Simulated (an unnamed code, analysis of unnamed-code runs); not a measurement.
# MgS2O7 (P-1), nudged elastic band: V_O hop (2.4 Å) (q = 0), part 3 of 4

Aim: the barrier of one jump in MgS2O7 (P-1) at charge 0: V_O hop (2.4 Å). The model is a cell of 40 host atoms with 1 O taken out; O is the atom that moves.

unnamed code; plane-wave PAW DFT, r2SCAN; nudged elastic band between two relaxed defect structures.

So far: The structure; Relaxation of the start point, charge 0; Relaxation of the end point, charge 0.

## (4) Nudged elastic band, charge 0

3 movable images are laid between the ends on a pair-potential path, which keeps atoms from colliding in the first guess. Each image feels the true force across the path and a spring force along it. The highest image is set to climb to the top of the path.

This step: plane-wave PAW DFT, r2SCAN; nudged elastic band between two relaxed defect structures.

q0.neb/input.yaml reads:

```yaml
crystal:
  lattice:
    - [2.98231534, 6.71506141, 0.00484048]
    - [-6.84051911, 6.70243075, -0.00247498]
    - [-0.68096731, -0.56105045, 8.19086911]
  atoms:
    - { symbol: Mg, position: [0.24969458, 0.25356502, 0.00686788] }
    - { symbol: Mg, position: [0.75062353, 0.74525666, -0.00202951] }
    - { symbol: Mg, position: [0.25149667, 0.76152219, 0.51662408] }
    - { symbol: Mg, position: [0.75087716, 0.24910051, 0.49623571] }
    - { symbol: S, position: [0.07109559, 0.57113448, 0.76171637] }
    - { symbol: S, position: [0.57515726, 0.07163782, 0.77189834] }
    - { symbol: S, position: [0.4299467, 0.92347065, 0.23187998] }
    - { symbol: S, position: [0.92820785, 0.43054349, 0.23773598] }
    - { symbol: S, position: [0.19066153, 0.06791063, 0.69014314] }
    - { symbol: S, position: [0.68977004, 0.55876715, 0.68233965] }
    - { symbol: S, position: [0.32126868, 0.44650733, 0.31642752] }
    - { symbol: S, position: [0.81478918, 0.9305114, 0.31061042] }
    - { symbol: O, position: [0.14311334, 0.41578005, 0.81404144] }
    - { symbol: O, position: [0.64160568, 0.91472445, 0.81841886] }
    - { symbol: O, position: [0.35740977, 0.08069335, 0.18777553] }
    - { symbol: O, position: [0.8559861, 0.58691692, 0.18125203] }
    - { symbol: O, position: [0.00673113, 0.67379471, 0.88946781] }
    - { symbol: O, position: [0.51009167, 0.1705187, 0.90260664] }
    - { symbol: O, position: [0.49094148, 0.82680602, 0.09880304] }
    - { symbol: O, position: [0.99393464, 0.33033714, 0.10640908] }
    - { symbol: O, position: [0.19692477, 0.61006965, 0.65985606] }
    - { symbol: O, position: [0.70291431, 0.11040192, 0.67330206] }
    - { symbol: O, position: [0.3065114, 0.87844456, 0.33100759] }
    - { symbol: O, position: [0.78759111, 0.39374273, 0.32570097] }
    - { symbol: O, position: [0.38084057, 0.1008253, 0.64076708] }
    - { symbol: O, position: [0.87752978, 0.59671721, 0.63239088] }
    - { symbol: O, position: [0.10558055, 0.40787299, 0.36832467] }
    - { symbol: O, position: [0.62531316, 0.8942195, 0.36067339] }
    - { symbol: O, position: [0.04678026, 0.15062301, 0.55991015] }
    - { symbol: O, position: [0.5420138, 0.64413298, 0.554155] }
    - { symbol: O, position: [0.45757664, 0.33985717, 0.44010693] }
    - { symbol: O, position: [0.96481644, 0.8351698, 0.43098073] }
    - { symbol: O, position: [0.24057119, 0.90746379, 0.6861431] }
    - { symbol: O, position: [0.74178849, 0.39954875, 0.67508661] }
    - { symbol: O, position: [0.76977538, 0.08798278, 0.32880377] }
    - { symbol: O, position: [0.15773785, 0.11904075, 0.85266046] }
    - { symbol: O, position: [0.65741597, 0.61070271, 0.84494258] }
    - { symbol: O, position: [0.34027284, 0.39339026, 0.14980949] }
    - { symbol: O, position: [0.83829235, 0.88838508, 0.14380535] }
basis:
  ecutwfc: 500
  xc_grid: 2
hamiltonian:
  xc: r2scan
kpoints:
  mp_grid: { grid: [1, 1, 1] }
scf:
  occupations: { method: fixed }
  max_iter: 80
output:
  forces: true
neb:
  images: 3
  f_tol: 0.05
  climbing: true
  initial_path: idpp
  max_iterations: 45
  order_check: false
  final_atoms:
    - { symbol: Mg, position: [0.23278658, 0.23969932, -0.00873277] }
    - { symbol: Mg, position: [0.75153848, 0.74810311, 0.0044474] }
    - { symbol: Mg, position: [0.25509994, 0.74592878, 0.49718389] }
[... 4 atom lines left out ...]
    - { symbol: S, position: [0.92719179, 0.43225206, 0.23975519] }
[... 2 atom lines left out ...]
    - { symbol: S, position: [0.32608016, 0.43505209, 0.30962929] }
[... 4 atom lines left out ...]
    - { symbol: O, position: [0.84772462, 0.58980827, 0.1893944] }
    - { symbol: O, position: [0.0121251, 0.67287622, 0.90366315] }
[... 2 atom lines left out ...]
    - { symbol: O, position: [1.00002884, 0.33944385, 0.1033632] }
[... 3 atom lines left out ...]
    - { symbol: O, position: [0.78749333, 0.38610686, 0.31861909] }
[... 2 atom lines left out ...]
    - { symbol: O, position: [0.10205959, 0.4066528, 0.37094671] }
[... 2 atom lines left out ...]
    - { symbol: O, position: [0.55533686, 0.64644104, 0.55905722] }
    - { symbol: O, position: [0.45378825, 0.354405, 0.45408908] }
[... 6 atom lines left out ...]
    - { symbol: O, position: [0.26792671, 0.59743807, 0.31961112] }
    - { symbol: O, position: [0.8376898, 0.89213846, 0.15046459] }
```

The run is started by

```console
$ dft run input.yaml --threads 4 --pin off --max-ram 7536MiB --backend cpu --events-out ev --progress --plain --runs-dir out
```

Numbers of over 12 decimals in the logs are rounded to 6 here.

Output:

```text
[...]
Warning: neb: disabling space-group detection — the band's intermediate images generally break the endpoint symmetry, so no spatial operation reduces the k-mesh or symmetrises the density, except that a semilocal band can use its path's symmetry ahead of [...]
[...]
parallel-image band execution: 3 concurrent image workers
NEB image 0
Crystal: 39 atoms, lattice volume = 540.017 Å³
Basis set: ecut = 500 eV, 13683 PW (Γ), exchange–correlation on 108×144×128 points (8 copies of the dense FFT grid, shifted against one another)
Bands: 164, of which v1, the nominal top of the filled ones, is band 125 counted from 1 (124 counted from 0)
Symmetry: 1 space group operations
k-points: 1
[...]
SCF iter   1: F=-30302.108688 eV  HF=-30301.770868 eV  |F-HF|=3.38e-1  |Δ(HF+E_count)|=         —  Δρ=9.38e-3  dr2=5.13e-1  dr2_τ=4.22e0  ethr=1.77e-3  ⟨swp⟩=5.0  Hψ=586  notcnv=0  defer=37
[...]
SCF iter   9: F=-30302.362009 eV  HF=-30302.362009 eV  |F-HF|=5.01e-8  |Δ(HF+E_count)|=   3.45e-7  Δρ=3.04e-6  dr2=5.01e-8  dr2_τ=4.34e-9  ethr=4.00e-11  ⟨swp⟩=4.0  Hψ=527  notcnv=0
SCF 1 converged in 9 iterations: F = -30302.362009 eV  dr2 = 5.01e-8
[...]
NSCF: frozen V_eff on 1 k-points
NEB image 4
SCF iter   1: F=-30302.158194 eV  HF=-30301.813312 eV  |F-HF|=3.45e-1  |Δ(HF+E_count)|=         —  Δρ=9.33e-3  dr2=5.03e-1  dr2_τ=4.22e0  ethr=1.77e-3  ⟨swp⟩=5.0  Hψ=589  notcnv=0  defer=37
[...]
SCF iter   9: F=-30302.407326 eV  HF=-30302.407326 eV  |F-HF|=1.12e-7  |Δ(HF+E_count)|=   7.50e-7  Δρ=4.00e-6  dr2=8.90e-8  dr2_τ=6.96e-9  ethr=4.00e-11  ⟨swp⟩=3.0  Hψ=643  notcnv=0
SCF 2 converged in 9 iterations: F = -30302.407326 eV  dr2 = 8.90e-8
[...]
NEB end point (image 0): max|allowed force component| = 6.116e-3 eV/Å (the criterion of neb.relax_end_points is 1.000e-2)
NEB end point (image 4): max|allowed force component| = 8.049e-3 eV/Å (the criterion of neb.relax_end_points is 1.000e-2)
NEB image 1
SCF iter   1: F=-30300.868366 eV  HF=-30300.602672 eV  |F-HF|=2.66e-1  |Δ(HF+E_count)|=         —  Δρ=9.77e-3  dr2=5.95e-1  dr2_τ=4.32e0  ethr=1.77e-3  ⟨swp⟩=5.0  Hψ=586  notcnv=0  defer=37
[...]
SCF iter   9: F=-30301.161962 eV  HF=-30301.161961 eV  |F-HF|=1.37e-7  |Δ(HF+E_count)|=   7.37e-7  Δρ=3.72e-6  dr2=9.03e-8  dr2_τ=7.64e-9  ethr=4.00e-11  ⟨swp⟩=3.0  Hψ=648  notcnv=0
SCF 3 converged in 9 iterations: F = -30301.161962 eV  dr2 = 9.03e-8
NEB image 2
SCF iter   1: F=-30296.690307 eV  HF=-30297.228434 eV  |F-HF|=5.38e-1  |Δ(HF+E_count)|=         —  Δρ=1.71e-2  dr2=1.58e0  dr2_τ=4.45e0  ethr=1.77e-3  ⟨swp⟩=5.0  Hψ=592  notcnv=0  defer=37
[...]
SCF iter  12: F=-30297.508265 eV  HF=-30297.508265 eV  |F-HF|=1.18e-8  |Δ(HF+E_count)|=   6.91e-8  Δρ=1.86e-6  dr2=1.93e-8  dr2_τ=2.67e-9  ethr=4.00e-11  ⟨swp⟩=5.0  Hψ=519  notcnv=0
SCF 4 converged in 12 iterations: F = -30297.508265 eV  dr2 = 1.93e-8
NEB image 3
SCF iter   1: F=-30300.925738 eV  HF=-30300.633282 eV  |F-HF|=2.92e-1  |Δ(HF+E_count)|=         —  Δρ=9.74e-3  dr2=5.71e-1  dr2_τ=4.32e0  ethr=1.77e-3  ⟨swp⟩=5.0  Hψ=586  notcnv=0  defer=37
[...]
SCF iter  10: F=-30301.205743 eV  HF=-30301.205743 eV  |F-HF|=8.72e-9  |Δ(HF+E_count)|=   1.83e-7  Δρ=3.17e-6  dr2=4.94e-8  dr2_τ=6.26e-9  ethr=4.00e-11  ⟨swp⟩=5.0  Hψ=528  notcnv=0
SCF 5 converged in 10 iterations: F = -30301.205743 eV  dr2 = 4.94e-8
NEB iter   1: max|band force component| = 4.763e0 eV/Å  barrier→ = 4.8537 eV  barrier← = 4.8991 eV  Δτ_max = 0.1914 Å  (49 SCF iters)
NEB image 1
[...]
iter 1 solved again at ethr=1.38e-4 eV; its pass at ethr=3.10e-3 eV (dr2=3.44e-1 eV) is discarded
[...]
SCF iter   9: F=-30301.803324 eV  HF=-30301.803324 eV  |F-HF|=4.81e-8  |Δ(HF+E_count)|=   5.38e-8  Δρ=2.36e-6  dr2=3.50e-8  dr2_τ=2.81e-9  ethr=4.00e-11  ⟨swp⟩=3.0  Hψ=643  notcnv=0
SCF 6 converged in 9 iterations: F = -30301.803324 eV  dr2 = 3.50e-8
NEB image 2
[...]
SCF iter  10: F=-30298.451103 eV  HF=-30298.451103 eV  |F-HF|=2.65e-8  |Δ(HF+E_count)|=   1.61e-8  Δρ=1.92e-6  dr2=2.25e-8  dr2_τ=1.80e-9  ethr=4.00e-11  ⟨swp⟩=3.0  Hψ=633  notcnv=0
SCF 7 converged in 10 iterations: F = -30298.451103 eV  dr2 = 2.25e-8
NEB image 3
[...]
SCF iter   9: F=-30301.854696 eV  HF=-30301.854696 eV  |F-HF|=6.43e-8  |Δ(HF+E_count)|=   9.33e-8  Δρ=2.34e-6  dr2=3.43e-8  dr2_τ=2.15e-9  ethr=4.00e-11  ⟨swp⟩=3.0  Hψ=634  notcnv=0
SCF 8 converged in 9 iterations: F = -30301.854696 eV  dr2 = 3.43e-8
NEB iter   2: max|band force component| = 3.975e0 eV/Å  barrier→ = 3.9109 eV  barrier← = 3.9562 eV  Δτ_max = 0.1954 Å  (28 SCF iters)
NEB image 1
[...]
SCF iter   9: F=-30301.843182 eV  HF=-30301.843182 eV  |F-HF|=1.38e-8  |Δ(HF+E_count)|=   6.59e-9  Δρ=1.47e-6  dr2=1.21e-8  dr2_τ=9.62e-10  ethr=4.00e-11  ⟨swp⟩=3.0  Hψ=634  notcnv=0
SCF 9 converged in 9 iterations: F = -30301.843182 eV  dr2 = 1.21e-8
NEB image 2
[...]
SCF iter  11: F=-30299.786781 eV  HF=-30299.786781 eV  |F-HF|=7.73e-9  |Δ(HF+E_count)|=   4.90e-9  Δρ=9.25e-7  dr2=5.35e-9  dr2_τ=5.08e-10  ethr=4.00e-11  ⟨swp⟩=4.0  Hψ=516  notcnv=0
SCF 10 converged in 11 iterations: F = -30299.786781 eV  dr2 = 5.35e-9
NEB image 3
[...]
SCF iter   9: F=-30301.816242 eV  HF=-30301.816242 eV  |F-HF|=1.71e-8  |Δ(HF+E_count)|=   2.44e-9  Δρ=1.74e-6  dr2=1.67e-8  dr2_τ=1.54e-9  ethr=4.00e-11  ⟨swp⟩=3.0  Hψ=634  notcnv=0
SCF 11 converged in 9 iterations: F = -30301.816242 eV  dr2 = 1.67e-8
NEB iter   3: max|band force component| = 1.895e0 eV/Å  barrier→ = 2.5752 eV  barrier← = 2.6205 eV  Δτ_max = 0.1986 Å  (29 SCF iters)
[... from here on, the SCF cycles and remarks between the steps are left out ...]
NEB iter   4: max|band force component| = 1.725e0 eV/Å  barrier→ = 1.9598 eV  barrier← = 2.0052 eV  Δτ_max = 0.0986 Å  (29 SCF iters)
NEB iter   5: max|band force component| = 1.419e0 eV/Å  barrier→ = 1.5330 eV  barrier← = 1.5783 eV  Δτ_max = 0.1009 Å  (27 SCF iters)
NEB iter   6: max|band force component| = 8.050e-1 eV/Å  barrier→ = 1.1592 eV  barrier← = 1.2045 eV  Δτ_max = 0.0752 Å  (28 SCF iters)
NEB iter   7: max|band force component| = 7.423e-1 eV/Å  barrier→ = 1.0778 eV  barrier← = 1.1231 eV  CI = image 2  Δτ_max = 0.0997 Å  (27 SCF iters)
NEB iter   8: max|band force component| = 1.211e0 eV/Å  barrier→ = 1.0271 eV  barrier← = 1.0725 eV  CI = image 2  Δτ_max = 0.1987 Å  (26 SCF iters)
[...]
NEB iter  20: max|band force component| = 2.651e-1 eV/Å  barrier→ = 1.9045 eV  barrier← = 1.9498 eV  CI = image 2  Δτ_max = 0.0579 Å  (28 SCF iters)
NEB iter  21: max|band force component| = 2.960e-1 eV/Å  barrier→ = 1.8816 eV  barrier← = 1.9269 eV  CI = image 2  Δτ_max = 0.0287 Å  (26 SCF iters)
NEB iter  22: max|band force component| = 2.794e-1 eV/Å  barrier→ = 1.8725 eV  barrier← = 1.9178 eV  CI = image 2  Δτ_max = 0.0287 Å  (25 SCF iters)
NEB iter  23: max|band force component| = 2.758e-1 eV/Å  barrier→ = 1.8637 eV  barrier← = 1.9090 eV  CI = image 2  Δτ_max = 0.0575 Å  (24 SCF iters)
NEB iter  24: max|band force component| = 2.614e-1 eV/Å  barrier→ = 1.8473 eV  barrier← = 1.8927 eV  CI = image 2  Δτ_max = 0.1147 Å  (25 SCF iters)
NEB iter  25: max|band force component| = 2.357e-1 eV/Å  barrier→ = 1.8169 eV  barrier← = 1.8622 eV  CI = image 2  Δτ_max = 0.1248 Å  (27 SCF iters)
NEB iter  26: max|band force component| = 1.674e-1 eV/Å  barrier→ = 1.7862 eV  barrier← = 1.8315 eV  CI = image 2  Δτ_max = 0.1037 Å  (27 SCF iters)
NEB iter  27: max|band force component| = 1.930e-1 eV/Å  barrier→ = 1.7761 eV  barrier← = 1.8214 eV  CI = image 2  Δτ_max = 0.1980 Å  (27 SCF iters)
NEB iter  28: max|band force component| = 4.023e-1 eV/Å  barrier→ = 1.7923 eV  barrier← = 1.8376 eV  CI = image 2  Δτ_max = 0.0999 Å  (27 SCF iters)
NEB iter  29: max|band force component| = 1.950e-1 eV/Å  barrier→ = 1.7679 eV  barrier← = 1.8132 eV  CI = image 2  Δτ_max = 0.0607 Å  (26 SCF iters)
NEB iter  30: max|band force component| = 1.122e-1 eV/Å  barrier→ = 1.7653 eV  barrier← = 1.8106 eV  CI = image 2  Δτ_max = 0.0746 Å  (26 SCF iters)
NEB image 1
[...]
SCF iter   7: F=-30301.691094 eV  HF=-30301.691094 eV  |F-HF|=1.13e-8  |Δ(HF+E_count)|=   4.38e-9  Δρ=3.30e-6  dr2=6.22e-8  dr2_τ=3.08e-9  ethr=4.00e-11  ⟨swp⟩=3.0  Hψ=633  notcnv=0
SCF 93 converged in 7 iterations: F = -30301.691094 eV  dr2 = 6.22e-8
NEB image 2
[...]
SCF iter   9: F=-30300.600160 eV  HF=-30300.600160 eV  |F-HF|=8.83e-9  |Δ(HF+E_count)|=   3.23e-8  Δρ=1.32e-6  dr2=9.92e-9  dr2_τ=1.12e-9  ethr=4.00e-11  ⟨swp⟩=4.0  Hψ=514  notcnv=0
SCF 94 converged in 9 iterations: F = -30300.600160 eV  dr2 = 9.92e-9
NEB image 3
[...]
SCF iter   9: F=-30301.746122 eV  HF=-30301.746122 eV  |F-HF|=2.32e-8  |Δ(HF+E_count)|=   1.14e-7  Δρ=2.08e-6  dr2=2.41e-8  dr2_τ=2.51e-9  ethr=4.00e-11  ⟨swp⟩=4.0  Hψ=524  notcnv=0
SCF 95 converged in 9 iterations: F = -30301.746122 eV  dr2 = 2.41e-8
NEB image 1
[...]
NEB image 3
[...]
NEB image 2
[...]
the band table was solved once a step of the walk had ended and its energy, with any forces and stress, was formed, with the checks that follow a solve (826 applications of the Hamiltonian). They found nothing against the state; [...]
NEB iter  31: max|band force component| = 4.738e-2 eV/Å  barrier→ = 1.7618 eV  barrier← = 1.8072 eV  CI = image 2  Δτ_max = 0.0000 Å  (25 SCF iters)
NEB image 2
[...]
SCF iter   2: F=-30300.600160 eV  HF=-30300.600160 eV  |F-HF|=6.05e-9  |Δ(HF+E_count)|=   5.59e-9  Δρ=5.96e-7  dr2=3.15e-9  dr2_τ=2.25e-10  ethr=3.96e-12  ⟨swp⟩=3.0  Hψ=402  notcnv=0
SCF 96 converged in 2 iterations: F = -30300.600160 eV  dr2 = 3.15e-9
[...]
SCF converged after 2 iterations
Free energy (F): -30300.600160 eV
[...]
Internal energy: -30300.600160 eV  (E = F + TS)
E sigma→0 (E₀):  -30300.600160 eV
Fermi energy:    2.537990 eV
[...]
--- Forces (eV/Å), atoms counted from 1 ---
  atom   1  Mg    -0.01598367    -0.00766076     0.00942453
  atom   2  Mg     0.01217447    -0.00559644     0.00336255
  atom   3  Mg     0.01476960    -0.01007062     0.00168207
  [... 4 atoms left out ...]
  atom   8  S     -0.02902872     0.03999551     0.00516853
  [... 2 atoms left out ...]
  atom  11  S     -0.02267005    -0.00588860     0.02704286
  [... 4 atoms left out ...]
  atom  16  O      0.00836586    -0.02575208    -0.00443365
  [... 3 atoms left out ...]
  atom  20  O      0.02310669    -0.03315027    -0.03900175
  [... 3 atoms left out ...]
  atom  24  O      0.00864390     0.00189497    -0.00057546
  [... 2 atoms left out ...]
  atom  27  O      0.01650842     0.01128325     0.00049537
  [... 3 atoms left out ...]
  atom  31  O      0.02678252     0.01600794     0.00691943
  [... 6 atoms left out ...]
  atom  38  O      0.00708832     0.01160533    -0.01422064
  [... 1 atom left out ...]
  max |Σ_I F_I| component: 2.49e-3 eV/Å
--- Band table (eV) ---
[...]
this run last wrote the band of iteration 31 to <dir>
--- NEB band (5 images, 31 band iterations, 849 SCF iterations) ---
  forward barrier  = 1.761849 eV
  backward barrier = 1.807166 eV
  climbing image's point = of an order that was not read
  energies are F+E_penalty+E_count in eV, relative to image 0
  image     s (Å)  Δ vs image 0  max|band force component| (eV/Å)
      0    0.0000      0.000000                                 —
      1    1.3970      0.670915                          4.738e-2
  *   2    2.7941      1.761849                          3.958e-2
      3    4.0169      0.615887                          4.624e-2
      4    5.2396     -0.045317                                 —
  climbing-image geometry (image 2):
  cell:  # Å, volume = 540.0167 Å³
    - [2.98231534, 6.71506141, 0.00484048]
    - [-6.84051911, 6.70243075, -0.00247498]
    - [-0.68096731, -0.56105045, 8.19086911]
  atoms:
    - { symbol: Mg, position: [0.234512, 0.236556, -0.002915] }
    - { symbol: Mg, position: [0.743298, 0.731628, 0.009679] }
    - { symbol: Mg, position: [0.242124, 0.761258, 0.522513] }
    - { symbol: Mg, position: [0.763073, 0.248396, 0.482834] }
    - { symbol: S, position: [0.066385, 0.568776, 0.771039] }
    - { symbol: S, position: [0.571407, 0.070567, 0.776048] }
    - { symbol: S, position: [0.418239, 0.921792, 0.232249] }
    - { symbol: S, position: [0.940146, 0.435288, 0.263291] }
    - { symbol: S, position: [0.188461, 0.058238, 0.689300] }
    - { symbol: S, position: [0.686535, 0.557594, 0.682777] }
    - { symbol: S, position: [0.350177, 0.474564, 0.273740] }
    - { symbol: S, position: [0.803660, 0.924476, 0.314506] }
    - { symbol: O, position: [0.141532, 0.410509, 0.811441] }
    - { symbol: O, position: [0.648614, 0.912854, 0.818040] }
    - { symbol: O, position: [0.344734, 0.081064, 0.195791] }
    - { symbol: O, position: [0.821861, 0.588868, 0.201505] }
    - { symbol: O, position: [0.005257, 0.660835, 0.908126] }
    - { symbol: O, position: [0.500237, 0.163438, 0.911307] }
    - { symbol: O, position: [0.475475, 0.834943, 0.091696] }
    - { symbol: O, position: [1.065964, 0.366170, 0.131952] }
    - { symbol: O, position: [0.189910, 0.615141, 0.673756] }
    - { symbol: O, position: [0.686020, 0.123554, 0.676974] }
    - { symbol: O, position: [0.295548, 0.872730, 0.328541] }
    - { symbol: O, position: [0.814787, 0.347322, 0.286615] }
    - { symbol: O, position: [0.373250, 0.098831, 0.646056] }
    - { symbol: O, position: [0.867985, 0.606411, 0.644251] }
    - { symbol: O, position: [0.060153, 0.435599, 0.413237] }
    - { symbol: O, position: [0.614296, 0.886037, 0.361285] }
    - { symbol: O, position: [0.048283, 0.129517, 0.552687] }
    - { symbol: O, position: [0.535813, 0.644310, 0.556932] }
    - { symbol: O, position: [0.470247, 0.365348, 0.400886] }
    - { symbol: O, position: [0.954174, 0.832857, 0.437172] }
    - { symbol: O, position: [0.250475, 0.896920, 0.695448] }
    - { symbol: O, position: [0.747036, 0.398761, 0.662726] }
    - { symbol: O, position: [0.750570, 0.082609, 0.332406] }
    - { symbol: O, position: [0.137211, 0.114960, 0.847269] }
    - { symbol: O, position: [0.650206, 0.599180, 0.848309] }
    - { symbol: O, position: [0.440065, 0.558913, 0.186617] }
    - { symbol: O, position: [0.831527, 0.882041, 0.148415] }
```

It took 10 min on 4 threads of Arm Neoverse V2, shared host; peak memory 1.8 GiB; 31 min of CPU time.

Images along the path:

```
image  path (Å)  energy (eV)      O38: x, y, z (Å)
    0     0.000       0.0000  -1.778, 4.838, 1.228
    1     1.397       0.6709  -2.371, 5.538, 1.263
    2     2.794       1.7618  -2.638, 6.596, 1.529
    3     4.017       0.6159  -3.197, 6.122, 2.111
    4     5.240      -0.0453  -3.505, 5.624, 2.618
```

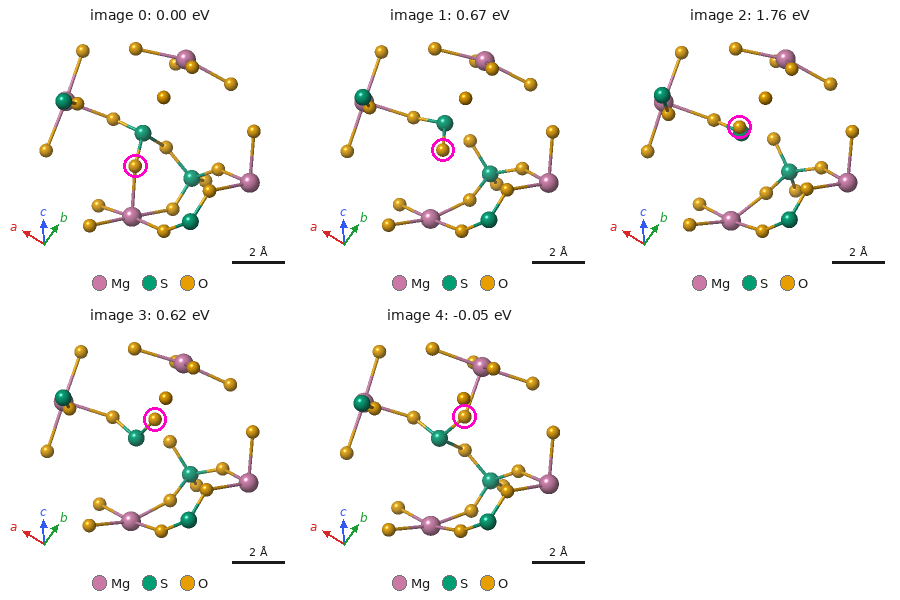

Images along the path; O38 is ringed. Bonds to atoms that aren't drawn are left out.

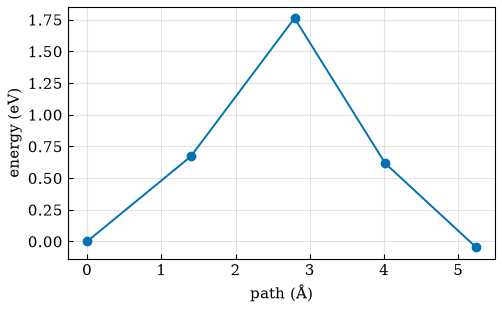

Energy along the path.

This step gave:

```yaml
free_energy: -30300.6002 eV
barrier_forward: 1.762 eV
barrier_backward: 1.807 eV
end_less_start: -0.04532 eV
hop_length: 2.352 Å
```

Track of the atom that was set to move:

```
image   x (Å)  y (Å)  z (Å)  nearest neighbour  distance (Å)
    0  -1.778  4.838  1.228                  S         1.471
    1  -2.371  5.538  1.263                  S         1.442
    2  -2.638  6.596  1.529                  S         1.433
    3  -3.197  6.122  2.111                  S         1.448
    4  -3.505  5.624  2.618                  S         1.467
```

The band met its tolerance of 0.05 eV/Å after 31 iterations, with image 2 on top (the start counts as 0). O38, which moves farthest between the ends, has 1 S at 1.47 Å nearest at the start and 1 S at 1.43 Å at the top. In at least one step between neighbouring images a covalent bond changes partner or an atom goes far. The images sample such a step coarsely, so the top may lie higher.

(Part 3 of 4 ends here.)

[Logs are printed without paths, hosts, clocks, repeated set-up lines and the standing remarks that a program may print on its own settings, such as how far it seeks lower states.]

[Hosts, paths, dates, database ids (printed as entryN), source tags and the programs' standing remarks are cut or masked in the printed files.]
